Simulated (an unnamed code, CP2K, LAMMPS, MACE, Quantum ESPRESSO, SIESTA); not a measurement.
**Structure and levels of amorphous TiO2 at 3.55 g/cm³ (84 atoms) across programs**

Aim: relax amorphous TiO2 at 3.55 g/cm³ (84 atoms), then compare forces, pressure and levels from several programs at that geometry.

These are calculated values.

### 1. Set-up

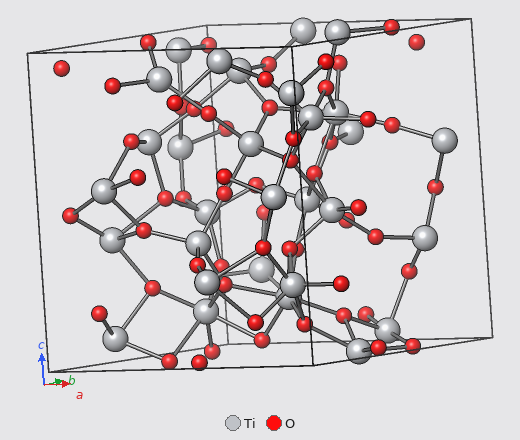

The cell (titanium light grey, oxygen red). Bonds to atoms that aren't drawn are left out. Some periodic images of atoms are drawn too.

The cell holds 84 atoms (28 Ti and 56 O), with edges of 10.15, 10.15 and 10.15 Å. Recipe: 84 atoms (28 Ti, 56 O) placed at random at 3.55 g/cm³, melted at 5000 K for 10 ps at fixed volume with the Morse and Coulomb pair potential with partial charges (Pedone, Malavasi, Menziani, Cormack and Segre, J. Phys. Chem. B 110, 11780 (2006)). Quenched from 5000 K to 300 K at 50 K/ps and fixed volume, held 5 ps, then minimised at fixed cell. Then the atoms were relaxed with MACE MPA-0 medium in the fixed cell. Then the atoms were relaxed with CP2K double zeta, PBE.

### 2. The relaxation

CP2K double zeta (DZVP-MOLOPT-SR, GTH-PBE potentials, 640 Ry; k-points Γ) took 18 geometry steps and reached its thresholds. It started from the geometry that MACE MPA-0 medium had relaxed.

```
                                 before           after
      energy (meV/atom)               0            -2.1
Ti-O bonds under 2.68 Å  144 at 1.943 Å  144 at 1.944 Å
```

Atoms moved by 0.04 Å r.m.s. and 0.12 Å at most, with the common shift taken off.

### 3. Local order after relaxation

Density 3.55 g/cm³, 12.45 Å³ an atom.

Pair distribution functions g(r), in bins of 0.2 Å:

```
r (Å)  total   O-O  O-Ti  Ti-Ti
 1.70   0.49  0.00  1.09   0.00
 1.90   3.00  0.00  6.74   0.00
 2.10   0.84  0.00  1.89   0.00
 2.30   0.23  0.00  0.51   0.00
 2.50   0.47  1.01  0.05   0.00
 2.70   1.06  2.38  0.00   0.00
 2.90   1.44  3.05  0.15   0.12
 3.10   1.01  1.64  0.35   1.10
 3.30   1.05  1.08  0.58   2.80
 3.50   1.04  0.50  1.02   3.26
 3.70   0.93  0.52  1.16   1.63
 3.90   0.94  0.67  1.31   0.62
 4.10   1.01  0.66  1.50   0.45
 4.30   1.06  0.67  1.54   0.74
 4.50   0.95  0.60  1.42   0.52
 4.70   1.14  1.04  1.19   1.29
 4.90   0.98  1.16  0.79   1.02
```

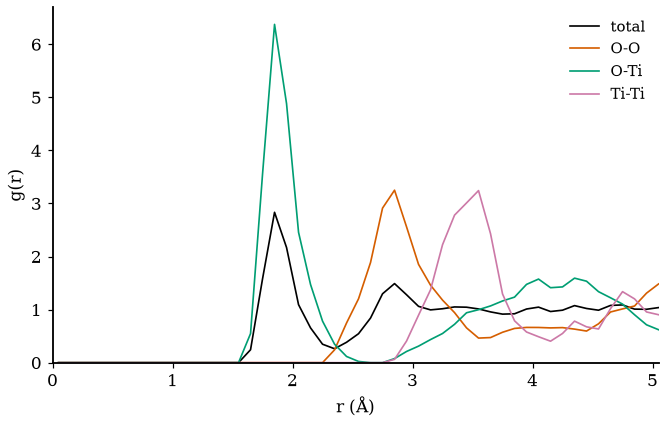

Pair distribution functions, lightly smoothed.

Bonds by pair of elements; cutoffs follow the first minimum of g(r), held within bounds set by covalent radii, and pairs that aren't listed don't count as bonded:

```
pair A-B  cutoff (Å)  bonds  mean length (Å)  spread (Å)  shortest (Å)  B about A  A about B
    O-Ti        2.68    144             1.94       0.148          1.76       2.57       5.14
```

How many atoms have how many bonded neighbours:

```
element  mean   2   3  4   5   6
      O  2.57  26  28  2   0   0
     Ti  5.14   0   0  6  12  10
```

Bond angles, per cent of each kind in bins of 5°:

```
angle (°)  O-Ti-O  Ti-O-Ti
    65–70     0.3      0.0
    70–75     5.2      0.0
    75–80     7.5      0.0
    80–85     7.2      0.8
    85–90    11.4      0.8
    90–95     9.5      3.3
   95–100    11.1      6.6
  100–105     8.5     13.9
  105–110     8.5      7.4
  110–115     6.5      2.5
  115–120     4.9      7.4
  120–125     2.0      9.0
  125–130     1.0     13.9
  130–135     1.3      7.4
  135–140     0.3      7.4
  140–145     2.0      2.5
  145–150     1.3      2.5
  150–155     2.0      5.7
  155–160     2.0      3.3
  160–165     2.9      0.8
  165–170     1.6      1.6
  170–175     2.0      1.6
  175–180     1.0      1.6
```

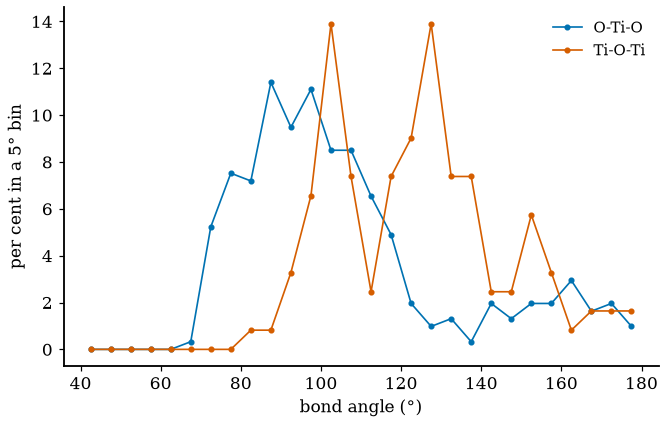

Distributions of the most common bond angles.

Bond angles (no mean is given where the spread exceeds 20°):

```
  angle  count  mean (°)  spread (°)
 O-Ti-O    306         -           -
Ti-O-Ti    122         -           -
```

Bond length by coordination (bonds to H left out):

```
element  coordination  atoms  mean bond length (Å)
      O             2     26                  1.83
      O             3     28                  2.00
      O             4      2                  2.12
     Ti             4      6                  1.83
     Ti             5     12                  1.94
     Ti             6     10                  2.00
```

Rings of the network by King's shortest-path rule, up to 12 atoms, one path for each pair of neighbours; H, halogens, alkali and alkaline-earth atoms are left out, and the last column divides by all other atoms, bonded or not:

```
ring size (atoms)  rings  per network atom
                4     20             0.238
                6     35             0.417
                8     77             0.917
               10     38             0.452
               12     12             0.143
```

First main peaks of g(r), for some of the pairs, lie near 2.8 Å (O-O), 1.9 Å (O-Ti) and 3.5 Å (Ti-Ti). Counting bonds as in the table, 50 % of O atoms have 3 and 43 % of Ti atoms have 5 bonded neighbours. Bonds at O atoms with 2 neighbours average 1.83 Å, against 2.00 Å at those with 3. Rings of 8 atoms are the most common (42 % of those counted); sizes run from 4 to 12, where the search stops.

### 4. The plane-wave reference

Quantum ESPRESSO 7.5: Kohn-Sham DFT, PBE, SSSP efficiency 1.3.0 pseudopotentials, plane waves. Its input for the relaxed cell:

```
&control
  calculation = 'scf'
  pseudo_dir = './pseudo'
  outdir = './tmp'
  disk_io = 'none'
  tprnfor = .true.
  tstress = .true.
/
&system
  ibrav = 0
  nat = 84
  ntyp = 2
  ecutwfc = 60
  ecutrho = 480
  nosym = .true.
  occupations = 'smearing'
  smearing = 'fd'
  degauss = 0.003675
/
&electrons
  conv_thr = 4.2e-07
  electron_maxstep = 100
  mixing_beta = 0.4
  mixing_mode = 'plain'
  diagonalization = 'david'
/
ATOMIC_SPECIES
Ti 47.867 Ti.upf
O 15.999 O.upf
CELL_PARAMETERS angstrom
10.15110 0.00000 0.00000
0.00000 10.15110 0.00000
0.00000 0.00000 10.15110
ATOMIC_POSITIONS crystal
Ti 0.06854 0.27960 0.07871
Ti 0.53950 0.41116 0.66863
Ti 0.83267 0.32368 0.75284
[... 79 atom lines left out ...]
O 0.00612 0.16883 0.47567
O 0.53652 0.62497 0.31944
K_POINTS gamma
```

Wall time 3.3 min (4 MPI ranks of Arm Neoverse V2, shared host); peak memory 3.6 GiB.

### 5. Side by side

CPU times are from a shared host and are rough.

| level | basis or training data | k-points | own r.m.s. force (meV/Å) | difference from the reference (meV/Å) | pressure (GPa) | Kohn-Sham gap (eV) | CPU time | memory (GiB) |
| --- | --- | --- | --- | --- | --- | --- | --- | --- |
| QE, PBE | plane waves, SSSP efficiency, 60/480 Ry | Γ | 39 | - | 0.72 | 2.70 | 13 min | 3.6 |
| SIESTA DZP, PBE | DZP orbitals, shift 0.01 Ry, mesh 400 Ry | Γ | 60 | 72 | 0.95 | 2.51 | - | - |
| MACE MPA-0 medium | trained on PBE(+U) plane-wave data | - | 109 | 106 | 2.51 | - | - | - |

The gap is the spacing of the highest filled and lowest empty Kohn-Sham level on the mesh; a dash marks partly filled levels, a spacing under 0.15 eV or a method without such levels.

### 6. Findings

Relaxation in the fixed cell lowers the energy by 2 meV/atom at its own level and moves atoms by up to 0.12 Å. The reference finds an r.m.s. force of 39 meV/Å there and a pressure of 0.72 GPa, at a geometry that CP2K double zeta made. Forces differ from the reference's by 72 meV/Å (SIESTA DZP, PBE) and 106 meV/Å (MACE MPA-0 medium).

CP2K double zeta is at its own minimum here, so the reference's force is itself a measure of how the two differ. Pressures lie +1.8 GPa (MACE MPA-0 medium) and +0.2 GPa (SIESTA DZP, PBE) from the reference's. The highest filled and lowest empty levels lie 2.70 eV apart in the reference, against 2.51 eV in SIESTA DZP, PBE. Counting bonds as in the table, 50 % of O atoms have 3 and 43 % of Ti atoms have 5 bonded neighbours. Rings of 8 atoms are the most common (42 % of those counted); sizes run from 4 to 12, where the search stops.

Caveats: The density was set by the recipe and held. One sample of a disordered cell; defect or tail levels can set the gap. Gaps are read on the mesh, which holds the band edges only if they fold onto it, and semilocal functionals tend to put them under measured ones. The quench rate of 50 K/ps is many orders above laboratory rates, so the cell is likely richer in defects and strain than a real sample. The reference samples only Γ, in a cell whose shortest periodic width is 10 Å. The plane-wave runs aren't exact: their cutoffs and mesh weren't converged further here. SIESTA's automatically made basis is far from complete, and its potentials were converted by us (checked for H, C, O, Si, Ge and Ca alone). Where levels are smeared, the DFT runs use Fermi–Dirac occupations at 580 K (0.05 eV), and energies are free energies.

[Logs are printed without paths, hosts, clocks, repeated set-up lines and the standing remarks that a program may print on its own settings, such as how far it seeks lower states.]

[Hosts, paths, dates, database ids (printed as entryN), source tags and the programs' standing remarks are cut or masked in the printed files.]
